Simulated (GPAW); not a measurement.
# The Y L₃ edge of YTe: what the core hole does

YTe in the cubic space group Fm3̄m, with a = 6.080 Å. The absorbing Y atom has six Te at 3.04 Å as nearest neighbours. The Y L₃ edge was computed with LDA in GPAW, from dipole transitions into the empty bands. The lines are broadened by a Gaussian of 1.5 eV full width that widens to 3.5 eV at 25 eV.

Both curves are for the same site and scaled to the same mean over the first 20 eV, so a change of the whole doesn't show. Each counts energy from its own Fermi level.

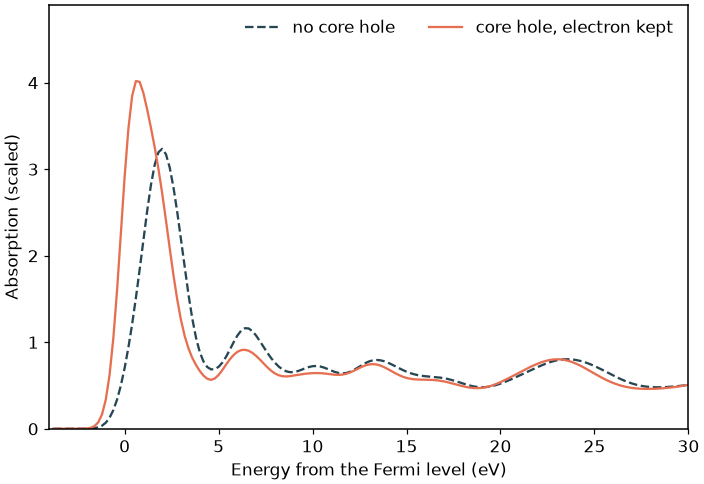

With the hole, the first 6 eV of the scaled curve hold 11 % more weight than without it. Point by point the curves differ by up to 66 % of the greatest height. A strong maximum moves from 2.0 to 0.7 eV. Only the L₃ part is shown: the L₂ edge isn't added. The holes repeat every 6.1 Å, close enough that they may still act on each other. At the upper end the intensity may be too low, as the partial waves used there are incomplete.

What the underlying runs cost (GPAW, LDA, YTe, cutoff 430 eV), all on 4 MPI ranks of Intel Xeon Platinum 8375C at 2.90GHz (Ice Lake), shared host:

| run | atoms | k-mesh | spectrum's k-mesh | empty bands | core hole | wall time |
| --- | --- | --- | --- | --- | --- | --- |
| SCF | 2 | 7×7×7 | – | – | – | 5.1 s |
| core-level spectrum | 2 | 10×10×10 | 7×7×7 | 42 | – | 20 s |
| core-level spectrum | 8 | 4×4×4 | 4×4×4 | 156 | XCH | 52 s |
